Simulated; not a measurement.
# Majority and minority states of FeC₂N₂S₂

FeC₂N₂S₂ (space group C2/m, No. 12), with a = 10.630 Å, b = 3.742 Å, c = 6.168 Å and β = 105.0°. A PBE+U calculation by the program (a plane-wave cutoff of 420 eV and 8 × 8 × 4 k-points); the density of states was taken on 12 × 12 × 8 k-points. An effective U acts on Fe d (5.3 eV). Moments: Fe 3.4 μB, on a single atom of the cell. Other orders can lie lower.

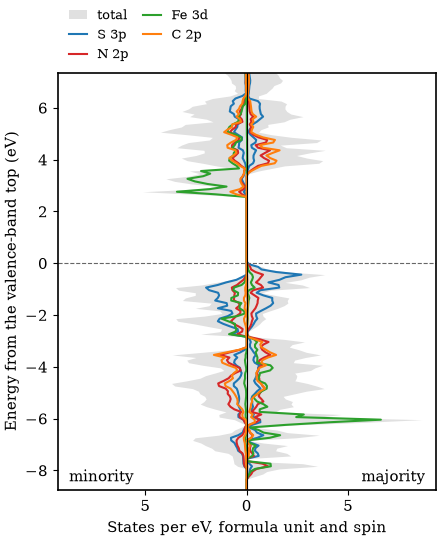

Filled majority states outnumber filled minority ones by 4.00 per formula unit: that is the net spin moment in μB. The gap is 2.6 eV wide, both spins counted. Averaged over filled and empty states, the Fe 3d states of the two spins are centred at −5.3 and 2.2 eV, an exchange splitting of 7.5 eV, to which U adds.

Run time: 3.1 min on 2 threads of Arm Neoverse V2, shared host (SCF, bands and DOS, PBE+U, spin-polarised, FeC2S2N2, 7 atoms, k-mesh 8×8×4, cutoff 420 eV, dense mesh 12×12×8).
